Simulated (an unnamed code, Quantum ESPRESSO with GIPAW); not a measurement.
# K₂SbF₅: the ³⁹K central transition at 9.4 and 14.1 T

K₂SbF₅, orthorhombic, space group Cmcm (No. 63). Shieldings were computed by the GIPAW method with PBEsol in Quantum ESPRESSO, after the atoms had been relaxed in the given cell. The field gradients at the nuclei come from a PBEsol calculation by the unnamed code on the same atoms. ³⁹K has spin 3/2. Drawn is its central transition under fast spinning, to second order in the quadrupolar coupling, with 16 ppm of broadening; dotted lines mark the isotropic shifts.

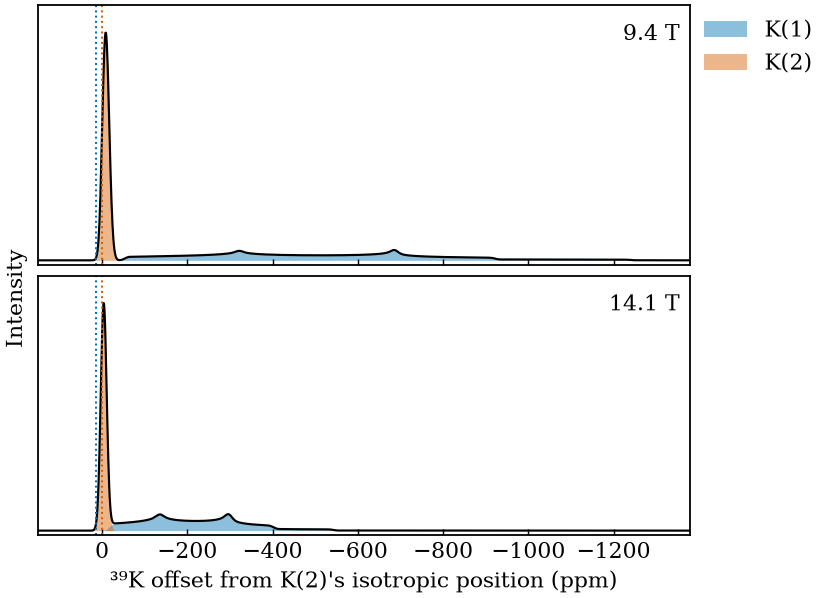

```
site                neighbours  atoms in the computed cell  offset (ppm)  C_Q (MHz)     η
K(1)  five F at 2.55 to 2.68 Å                           2          13.2       2.62  0.38
K(2)    12 F at 2.85 to 3.26 Å                           2           0.0       0.35  0.10
```

Each site gives one such line: its steps and horns come from crystallites in all orientations, not from several sites. The second-order effect pulls the line to the right of its isotropic position, the centre of gravity of K(1) by 513.8 ppm at 9.4 T and by 228.4 ppm at 14.1 T. In ppm it falls with the square of the field, so the width shrinks by the same factor, 2.2. K(1) has the larger coupling and therefore the broader line of the two.

Wall times in the study that this comes from, which may hold more runs than are used here (PBEsol, K2SbF5, 16 atoms, k-mesh 3×3×3), on shared hosts:

| program | run | cutoff | hardware | wall time |
| --- | --- | --- | --- | --- |
| unnamed code | SCF and fields at the nuclei | 420 eV | 8 threads of Arm Neoverse V2 | 1.1 s |

Each time is that of one step. Some steps read the files of earlier runs, which need not all be listed here.

[This study's Quantum ESPRESSO runs used a patched development version (8.0dev).]
